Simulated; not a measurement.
# C₂H₉ClInN: one molecule under many settings, part 2 of 2

Gaussian basis; the settings change from run to run.

**6. RPBE/ANO-RCC-VTZP**

This run has a point charge of 0.50 e beside it, D4 dispersion, the search for lower states set to off.

Input file in.yaml:

```yaml
crystal:
  periodic: [false, false, false]
  atoms:
    - {symbol: C, position_ang: [-1.863762, 1.216563, 0.138983]}
    - {symbol: In, position_ang: [0.167642, 0.538952, -0.017675]}
    - {symbol: C, position_ang: [1.754755, 0.134904, 1.370871]}
    - {symbol: N, position_ang: [-0.142307, -1.612473, -0.997405]}
    - {symbol: Cl, position_ang: [1.086660, 1.158288, -2.172740]}
    - {symbol: H, position_ang: [-1.889840, 2.260094, 0.456278]}
    - {symbol: H, position_ang: [-2.345341, 1.144654, -0.837209]}
    - {symbol: H, position_ang: [-2.426263, 0.624437, 0.863433]}
    - {symbol: H, position_ang: [1.421689, -0.522524, 2.176306]}
    - {symbol: H, position_ang: [2.113165, 1.064940, 1.814627]}
    - {symbol: H, position_ang: [2.586467, -0.334033, 0.843195]}
    - {symbol: H, position_ang: [-1.102437, -1.919314, -1.099254]}
    - {symbol: H, position_ang: [0.394320, -2.368170, -0.588354]}
    - {symbol: H, position_ang: [0.232353, -1.415420, -1.922155]}
basis:
  gaussian: {orbitals: ANO-RCC-VTZP, point_charges: [{charge: 0.50, position_ang: [5.102, -0.421, -0.256]}]}
hamiltonian: {xc: {name: RPBE}, dispersion: d4}
scf: {lower_state_search: off}
output: {forces: true}
```

Started as:

```console
> dft run in.yaml --threads 4 --pin off --events-out ev --progress --plain --max-ram 11315MiB
```

What it wrote (excerpt; [...] marks lines left out):

```text
Functional definition: RPBE
  name "RPBE"
  cite "Hammer, Hansen & Nørskov, Phys. Rev. B 59, 7413 (1999) doi:10.1103/PhysRevB.59.7413"
  cite "Perdew, Burke & Ernzerhof, Phys. Rev. Lett. 77, 3865 (1996) doi:10.1103/PhysRevLett.77.3865"
[...]
2141 factors; their error is unknown
[...]
mean field -176303.99289788 eV, -6479.0522358585 hartree, gradient 2.9e-6 eV, S^2 0.000000; 0 other end points of the search recorded, 0 dependent functions left out
[...]
reference -176303.99299134 eV, -6479.0522392933 hartree; 47, 47 occupied and 271, 271 virtual orbitals, 2141 factors
Total energy: -176304.88117953 eV, -6479.0848796071 hartree
Relativity: scalar
Atom 0 at    -1.863762     1.216563     0.138983 Å, force    -0.088111     0.035155     0.020713 eV/Å
Atom 1 at     0.167642     0.538952    -0.017675 Å, force    -0.367197     0.130218     0.166317 eV/Å
[...]
Atom 6 at    -2.345341     1.144654    -0.837209 Å, force    -0.072486    -0.024928    -0.204209 eV/Å
Atom 7 at    -2.426263     0.624437     0.863433 Å, force    -0.097162    -0.126414     0.146532 eV/Å
Atom 8 at     1.421689    -0.522524     2.176306 Å, force    -0.022536    -0.151024     0.146677 eV/Å
Atom 9 at     2.113165     1.064940     1.814627 Å, force     0.074674     0.203728     0.106079 eV/Å
Atom 10 at     2.586467    -0.334033     0.843195 Å, force     0.251707    -0.203270    -0.148649 eV/Å
Atom 11 at    -1.102437    -1.919314    -1.099254 Å, force    -0.319917    -0.126459    -0.039201 eV/Å
Atom 12 at     0.394320    -2.368170    -0.588354 Å, force     0.124563    -0.300286     0.108383 eV/Å
Atom 13 at     0.232353    -1.415420    -1.922155 Å, force     0.074997     0.009532    -0.313717 eV/Å
Dipole moment:    -0.707991    -0.903771     0.388115 e Å
Checks for a lower state left out: stability, starts, cluster_reference, orbital_swaps, neighbouring_geometries, increment
```

It took 4 s on 4 threads of AMD EPYC 9R45, shared host; peak memory 0.91 GiB.

Largest force 0.441 eV/Å, dipole 5.82 D.

**7. revPBE0/def2-TZVPD**

Options: a point charge of 0.50 e beside it, D3(BJ) with three-body dispersion.

in.yaml: that of step 6 with these lines changed.

```diff
@@ -18,5 +18,4 @@
 basis:
-  gaussian: {orbitals: ANO-RCC-VTZP, point_charges: [{charge: 0.50, position_ang: [5.102, -0.421, -0.256]}]}
-hamiltonian: {xc: {name: RPBE}, dispersion: d4}
-scf: {lower_state_search: off}
+  gaussian: {orbitals: def2-TZVPD, point_charges: [{charge: 0.50, position_ang: [6.464, -0.361, 0.806]}]}
+hamiltonian: {xc: {name: revPBE0}, dispersion: d3bjatm}
 output: {forces: true}
```

The command is unchanged.

What it wrote (excerpt; [...] marks lines left out):

```text
Functional definition: revPBE0
  name "revPBE0"
  cite "Zhang & Yang, Phys. Rev. Lett. 80, 890 (1998) doi:10.1103/PhysRevLett.80.890"
  cite "Adamo & Barone, J. Chem. Phys. 110, 6158 (1999) doi:10.1063/1.478522"
  cite "Perdew, Burke & Ernzerhof, Phys. Rev. Lett. 77, 3865 (1996) doi:10.1103/PhysRevLett.77.3865"
[...]
1807 factors; their error is unknown
[...]
mean field -21409.22609936 eV, -786.7745474567 hartree, gradient 2.8e-5 eV, S^2 0.000000; 0 other end points of the search recorded, 0 dependent functions left out
[...]
reference -21409.22616545 eV, -786.7745498855 hartree; 33, 33 occupied and 261, 261 virtual orbitals, 1807 factors
Total energy: -21409.84318952 eV, -786.7972251018 hartree
Atom 0 at    -1.863762     1.216563     0.138983 Å, force    -0.018673     0.019950     0.029770 eV/Å
[...]
Atom 4 at     1.086660     1.158288    -2.172740 Å, force     0.121249     0.015390    -0.046238 eV/Å
Atom 5 at    -1.889840     2.260094     0.456278 Å, force    -0.000721     0.014010     0.004737 eV/Å
Atom 6 at    -2.345341     1.144654    -0.837209 Å, force     0.012383    -0.010428    -0.014612 eV/Å
Atom 7 at    -2.426263     0.624437     0.863433 Å, force    -0.002738    -0.009232     0.005828 eV/Å
Atom 8 at     1.421689    -0.522524     2.176306 Å, force     0.008103    -0.014891     0.010863 eV/Å
Atom 9 at     2.113165     1.064940     1.814627 Å, force    -0.004412     0.038755     0.026229 eV/Å
Atom 10 at     2.586467    -0.334033     0.843195 Å, force     0.032967    -0.059919    -0.046942 eV/Å
Atom 11 at    -1.102437    -1.919314    -1.099254 Å, force    -0.014960    -0.010517    -0.002657 eV/Å
Atom 12 at     0.394320    -2.368170    -0.588354 Å, force    -0.026254    -0.031286    -0.016181 eV/Å
Atom 13 at     0.232353    -1.415420    -1.922155 Å, force    -0.026352    -0.036034    -0.010654 eV/Å
Dipole moment:    -0.606427    -0.943343     0.364784 e Å
```

It took 3 s on 4 threads of AMD EPYC 9R45, shared host; peak memory 1.2 GiB.

Largest force 0.228 eV/Å, dipole 5.66 D.

**8. wB97/def2-mTZVP**

This run has multiplicity 3, high accuracy.

in.yaml: that of step 7 with these lines changed.

```diff
@@ -18,4 +18,6 @@
 basis:
-  gaussian: {orbitals: def2-TZVPD, point_charges: [{charge: 0.50, position_ang: [6.464, -0.361, 0.806]}]}
-hamiltonian: {xc: {name: revPBE0}, dispersion: d3bjatm}
+  gaussian: {orbitals: def2-mTZVP}
+magnetization: {spin_polarized: true, initial_magnetization: 2}
+hamiltonian: {xc: {name: wB97}}
+accuracy: high
 output: {forces: true}
```

Launched as before.

What it wrote (excerpt; [...] marks lines left out):

```text
Functional definition: wB97
  name "wB97"
  cite "Chai & Head-Gordon, J. Chem. Phys. 128, 084106 (2008) doi:10.1063/1.2834918"
  cite "Becke, J. Chem. Phys. 107, 8554 (1997) doi:10.1063/1.475007"
[...]
  # The coefficients of nought are those of the uniform gas.
[...]
      + integral(e_c_pw_opposite_spin*poly(b97_u_opposite, 1, cos1, cos2, cos3, cos4))
3013 factors; integrals over basis functions are off by at most 2.1e-8 eV
854 factors; integrals over basis functions are off by at most 7.2e-9 eV
[...]
mean field -21405.04965768 eV, -786.6210660560 hartree, gradient 8.7e-8 eV, S^2 2.014960; 6 other end points of the search recorded, 0 dependent functions left out
[...]
reference -21405.04965719 eV, -786.6210660381 hartree; 34, 32 occupied and 108, 110 virtual orbitals, 3013 factors
Total energy: -21405.04965719 eV, -786.6210660381 hartree
[...]
Atom 4 at     1.086660     1.158288    -2.172740 Å, force     0.229836    -0.097362    -0.760235 eV/Å
Atom 5 at    -1.889840     2.260094     0.456278 Å, force     0.588215    -0.032402     0.055448 eV/Å
Atom 6 at    -2.345341     1.144654    -0.837209 Å, force     0.313837    -0.241584    -0.476105 eV/Å
Atom 7 at    -2.426263     0.624437     0.863433 Å, force     0.228506    -0.268208     0.174910 eV/Å
Atom 8 at     1.421689    -0.522524     2.176306 Å, force    -0.382384    -0.083887    -0.033714 eV/Å
Atom 9 at     2.113165     1.064940     1.814627 Å, force    -0.435151     0.273880    -0.293650 eV/Å
Atom 10 at     2.586467    -0.334033     0.843195 Å, force    -0.058417    -0.132527    -0.601416 eV/Å
Atom 11 at    -1.102437    -1.919314    -1.099254 Å, force    -0.122728    -0.132060    -0.037520 eV/Å
Atom 12 at     0.394320    -2.368170    -0.588354 Å, force     0.036451    -0.179525     0.016752 eV/Å
Atom 13 at     0.232353    -1.415420    -1.922155 Å, force     0.027450    -0.096530    -0.164776 eV/Å
Dipole moment:    -0.478476    -1.218811     0.334408 e Å
```

Run time: 27 s. Hardware: 4 threads of AMD EPYC 9R45, shared host; peak memory 1.6 GiB.

Largest force 4.485 eV/Å, dipole 6.49 D, ⟨S²⟩ 2.015.

**9. PBE-QIDH/def2-mTZVPP**

This run has charge +1, multiplicity 2, atoms shaken by 0.03 Å, the search for lower states set to full.

Input file in.yaml:

```yaml
crystal:
  periodic: [false, false, false]
  atoms:
    - {symbol: C, position_ang: [-1.909279, 1.180317, 0.201280]}
    - {symbol: In, position_ang: [0.197723, 0.532682, -0.043551]}
    - {symbol: C, position_ang: [1.811649, 0.150110, 1.440965]}
    - {symbol: N, position_ang: [-0.145678, -1.612221, -0.979839]}
    - {symbol: Cl, position_ang: [1.058019, 1.157655, -2.110789]}
    - {symbol: H, position_ang: [-1.853498, 2.250927, 0.497018]}
    - {symbol: H, position_ang: [-2.390806, 1.094914, -0.868017]}
    - {symbol: H, position_ang: [-2.386142, 0.621076, 0.816785]}
    - {symbol: H, position_ang: [1.416446, -0.480448, 2.144016]}
    - {symbol: H, position_ang: [2.089389, 1.034324, 1.785625]}
    - {symbol: H, position_ang: [2.576825, -0.322339, 0.834493]}
    - {symbol: H, position_ang: [-1.117855, -1.912153, -1.150663]}
    - {symbol: H, position_ang: [0.403926, -2.393231, -0.584958]}
    - {symbol: H, position_ang: [0.209593, -1.434628, -1.906468]}
basis:
  gaussian: {orbitals: def2-mTZVPP}
total_charge: 1
magnetization: {spin_polarized: true, initial_magnetization: 1}
hamiltonian: {xc: {name: PBE-QIDH}}
scf: {lower_state_search: full}
output: {forces: true}
```

Same command.

What it wrote (excerpt; [...] marks lines left out):

```text
Functional definition: PBE-QIDH
  name "PBE-QIDH"
  cite "Brémond, Sancho-García, Pérez-Jiménez & Adamo, J. Chem. Phys. 141, 031101 (2014) doi:10.1063/1.4890314"
  cite "Perdew, Burke & Ernzerhof, Phys. Rev. Lett. 77, 3865 (1996) doi:10.1103/PhysRevLett.77.3865"
[...]
1677 factors; integrals over basis functions are off by at most 1.1e-3 eV
[...]
mean field -21374.28109985 eV, -785.4903424114 hartree, gradient 4.0e-6 eV, S^2 0.827728; 8 other end points of the search recorded, 0 dependent functions left out
12 core orbitals not correlated: weight in the atoms' cores, before any rotation towards them, 1.000 or more for the frozen orbitals, at most 0.000 for the correlated occupied ones
reference -21374.28111362 eV, -785.4903429174 hartree; 21, 20 occupied and 137, 138 virtual orbitals, 1677 factors
second order -23.78732916 eV of doubles, -0.00000000 eV of singles
[...]
Atom 4 at     1.058019     1.157655    -2.110789 Å, force     0.110063     0.160889    -0.011233 eV/Å
Atom 5 at    -1.853498     2.250927     0.497018 Å, force     0.058981    -0.933644    -0.127381 eV/Å
Atom 6 at    -2.390806     1.094914    -0.868017 Å, force     1.510703     0.063859     1.976884 eV/Å
Atom 7 at    -2.386142     0.621076     0.816785 Å, force    -2.910160    -3.801644     4.441033 eV/Å
Atom 8 at     1.416446    -0.480448     2.144016 Å, force    -1.119850    -1.482514     1.740926 eV/Å
Atom 9 at     2.089389     1.034324     1.785625 Å, force     1.096119     4.079478     1.534674 eV/Å
Atom 10 at     2.576825    -0.322339     0.834493 Å, force    -0.190282     0.036211    -0.350663 eV/Å
Atom 11 at    -1.117855    -1.912153    -1.150663 Å, force     0.749162    -0.007671     0.517963 eV/Å
Atom 12 at     0.403926    -2.393231    -0.584958 Å, force    -0.717799     0.528257    -0.378861 eV/Å
Atom 13 at     0.209593    -1.434628    -1.906468 Å, force     0.365694    -0.023127    -0.318737 eV/Å
Dipole moment:    -0.461043    -0.879584     0.753133 e Å
```

It took 15 s on 4 threads of AMD EPYC 9R45, shared host; peak memory 1 GiB.

Largest force 7.653 eV/Å, ⟨S²⟩ 0.828.

**10. All runs side by side**

| level | charge | multiplicity | geometry | functions | energy (eV) | time |
| --- | --- | --- | --- | --- | --- | --- |
| B2GP-PLYP/ANO-RCC-VTZP | 0 | 3 | shaken | 318 | -176267.089 | 85 s |
| wB97M-V/def2-mTZVPP | -1 | 2 | scaled | 170 | -21403.652 | 9 s |
| wB97/def2-SVPD | 0 | 1 | relaxed | 191 | -21403.777 | 2.8 s |
| wB97X/def2-TZVP | 0 | 1 | scaled | 234 | -21411.238 | 4 s |
| RPBE/ANO-RCC-VTZP | 0 | 1 | relaxed, point charge | 318 | -176304.881 | 4 s |
| revPBE0/def2-TZVPD | 0 | 1 | relaxed, point charge | 294 | -21409.843 | 3 s |
| wB97/def2-mTZVP | 0 | 3 | relaxed | 142 | -21405.050 | 27 s |
| PBE-QIDH/def2-mTZVPP | 1 | 2 | shaken | 170 | -21382.210 | 15 s |

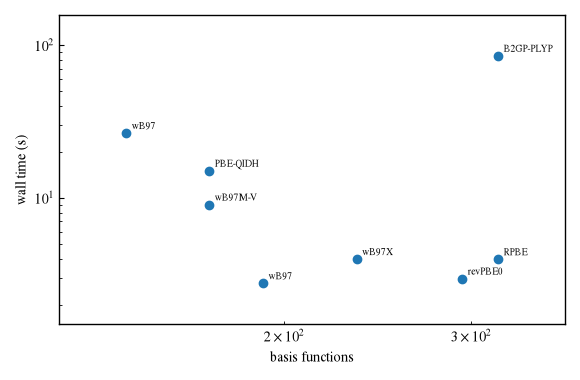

Wall time against the number of basis functions (shared host).

**11. What came out**

This closing draws on all 2 parts.

| quantity | value |
| --- | --- |
| runs | 8 |
| quickest | wB97/def2-SVPD, 2.8 s |
| slowest | B2GP-PLYP/ANO-RCC-VTZP, 85 s |

In words: The runs differ in state or geometry as well as level, so their energies can't be set against each other. Run time spans a factor of 31, from wB97/def2-SVPD to B2GP-PLYP/ANO-RCC-VTZP. The jobs differ in tasks and options as well as level. At the PBE0-D4/def2-TZVP geometry and in the same state, the sound runs without point charges leave forces up to 0.51 eV/Å (wB97/def2-SVPD), against 2.1 eV/Å where the atoms were moved.
